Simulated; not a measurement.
# Pt(PH3)2 (P₂PtH₆): reading failed and doubtful runs

Aim: try 2 inputs for Pt(PH3)2 (P₂PtH₆) as typed, read how each ends, and find what has to change.

The runs use an electronic-structure code, Gaussian basis; the settings change from run to run.

## Step 1: The geometry

The geometry comes from an earlier relaxation with PBE0-D4/def2-SVP; it is a stationary point, not always the lowest conformer. Pt takes a core potential in def2 sets; no spin-orbit term is included.

9 atoms, charge 0, spin multiplicity 1.

Atoms are counted from 1 here; the program's logs count them from 0.

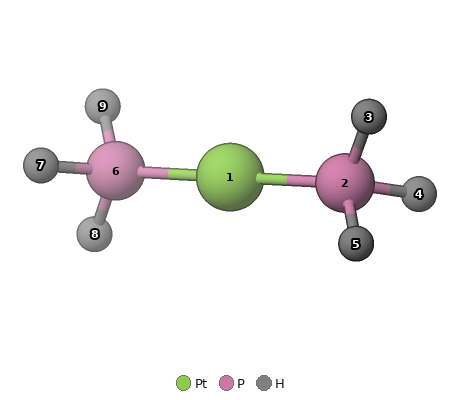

The structure; platinum green, phosphorus pink, hydrogen grey; atoms are numbered from 1 in the order of the file.

## Step 2: Input 1

The input, in.yaml:

```yaml
crystal:
  periodic: [true, true, true]
  atoms:
    - {symbol: Pt, position_ang: [0.022638, 0.015969, -0.054943]}
    - {symbol: P, position_ang: [0.015253, 0.003203, 2.218530]}
    - {symbol: H, position_ang: [0.841705, -0.984709, 2.947886]}
    - {symbol: H, position_ang: [-1.212325, -0.272354, 2.905834]}
    - {symbol: H, position_ang: [0.405288, 1.130454, 2.947445]}
    - {symbol: P, position_ang: [0.041292, 0.047628, -2.214100]}
    - {symbol: H, position_ang: [1.199336, 0.342677, -2.986428]}
    - {symbol: H, position_ang: [-0.945870, 0.834563, -2.920625]}
    - {symbol: H, position_ang: [-0.296362, -1.195223, -2.888442]}
basis:
  gaussian: {orbitals: def2-mTZVPP, point_charges: [{charge: -1.00, position_ang: [4.681, -0.625, -0.934]}]}
magnetization: {spin_polarized: true, initial_magnetization: 0}
hamiltonian: {xc: {name: LC-wPBE}}
scf: {lower_state_search: light}
```

On the command line:

```console
dft run in.yaml --threads 4 --pin off --events-out ev --progress --plain --max-ram 3916MiB
```

Standard output:

```text
Error: YAML parse error: error: line 2 column 3: crystal: missing field `lattice` (a structure is typed as `lattice` and `atoms`, a molecule's as `atoms` in Å alone, or read from a run's directory, `checkpoint`)
 --> <input>:2:3
  |
1 | crystal:
2 |   periodic: [true, true, true]
  |   ^ crystal: missing field `lattice` (a structure is typed as `lattice` and `atoms`, a molecule's as `atoms` in Å alone, or read from a run's directory, `checkpoint`)
3 |   atoms:
4 |     - {symbol: Pt, position_ang: [0.022638, 0.015969, -0.054943]}
  |
```

Wall time 0.05 s (4 threads of AMD EPYC 7B13, shared host).

**Diagnosis.** The program refused the input. The molecule is marked periodic without a cell. Its coordinates are also moved off the relaxed structure (shortest distance 1.40 Å, against 1.42 Å), and have to be restored too. Fix: set periodic to false, or give a lattice, and remove the point charge.

## Step 3: Input 2

The input, in.yaml:

```yaml
crystal:
  periodic: [false, false, false]
  atoms:
    - {symbol: Pt, position_ang: [0.002402, 0.006171, 0.000039]}
    - {symbol: P, position_ang: [-0.000417, -0.013644, 2.240514]}
    - {symbol: H, position_ang: [0.805739, -0.952681, 2.940673]}
    - {symbol: H, position_ang: [-1.212362, -0.254519, 2.944119]}
    - {symbol: H, position_ang: [0.401286, 1.143937, 2.962103]}
    - {symbol: P, position_ang: [0.001421, 0.016193, -2.240496]}
    - {symbol: H, position_ang: [1.187835, 0.350611, -2.949440]}
    - {symbol: H, position_ang: [-0.880809, 0.880154, -2.945641]}
    - {symbol: H, position_ang: [-0.305105, -1.176212, -2.951873]}
basis:
  gaussian: {orbitals: def2-SVP, point_charges: [{charge: 2.00, position_ang: [4.362, 0.091, -0.591]}]}
total_charge: -2
hamiltonian: {xc: {name: BHLYP}, dispersion: d4}
output: {forces: true}
```

Same command.

Standard output, shortened:

```text
Functional definition: BHLYP
  name "BHLYP"
  cite "Becke, J. Chem. Phys. 98, 1372 (1993) doi:10.1063/1.464304"
  cite "Becke, Phys. Rev. A 38, 3098 (1988) doi:10.1103/PhysRevA.38.3098"
  cite "Lee, Yang & Parr, Phys. Rev. B 37, 785 (1988) doi:10.1103/PhysRevB.37.785"
[...]
960 factors; integrals over basis functions are off by at most 7.4e-4 eV
[...]
a density is far from that of the atoms, so the factors are made again for it
1030 factors; integrals over basis functions are off by at most 1.2e-3 eV
mean field -21922.73950680 eV, -805.6458171083 hartree, gradient 1.7e-5 eV, S^2 0.000000; 0 other end points of the search recorded, 0 dependent functions left out
[...]
reference -21922.73969770 eV, -805.6458241239 hartree; 28, 28 occupied and 70, 70 virtual orbitals, 1030 factors
Total energy: -21923.22557880 eV, -805.6636799248 hartree
Atom 0 at     0.002402     0.006171     0.000039 Å, force     6.717901     0.070298    -1.011331 eV/Å
Atom 1 at    -0.000417    -0.013644     2.240514 Å, force    -0.398482    -0.013013    -0.944500 eV/Å
Atom 2 at     0.805739    -0.952681     2.940673 Å, force    -0.136892     0.139179    -0.016817 eV/Å
Atom 3 at    -1.212362    -0.254519     2.944119 Å, force     0.085586    -0.023991     0.641296 eV/Å
Atom 4 at     0.401286     1.143937     2.962103 Å, force    -0.016311    -0.160295    -0.030471 eV/Å
Atom 5 at     0.001421     0.016193    -2.240496 Å, force    -0.257483     0.089483     1.387829 eV/Å
Atom 6 at     1.187835     0.350611    -2.949440 Å, force    -0.340709    -0.131304    -0.049099 eV/Å
Atom 7 at    -0.880809     0.880154    -2.945641 Å, force     0.037931     0.155202    -0.573298 eV/Å
Atom 8 at    -0.305105    -1.176212    -2.951873 Å, force     0.165536    -0.017586    -0.237134 eV/Å
Dipole moment:    -2.442872    -0.064994     0.399699 e Å
```

Wall time 2.7 s (4 threads of AMD EPYC 7B13, shared host).

What is wrong: The run converged, but a converged run isn't a right one. The charge is far from anything that the molecule holds. It asks for charge -2; the species has 0. Its energy belongs to another ion. Fix: type the charge that the molecule really has, and remove the point charge.

## Step 4: How the tries ended

```
input                level      ended                                                    cause    time
    1  LC-wPBE/def2-mTZVPP    refused           the molecule is marked periodic without a cell  0.05 s
    2       BHLYP/def2-SVP  converged  the charge is far from anything that the molecule holds   2.7 s
```

**Reading.** 1 refused, 1 converged. A refusal costs next to no computing time. The dangerous case is the input that converges on a wrong geometry, charge, spin, basis or grid: often only a look at the input shows it.
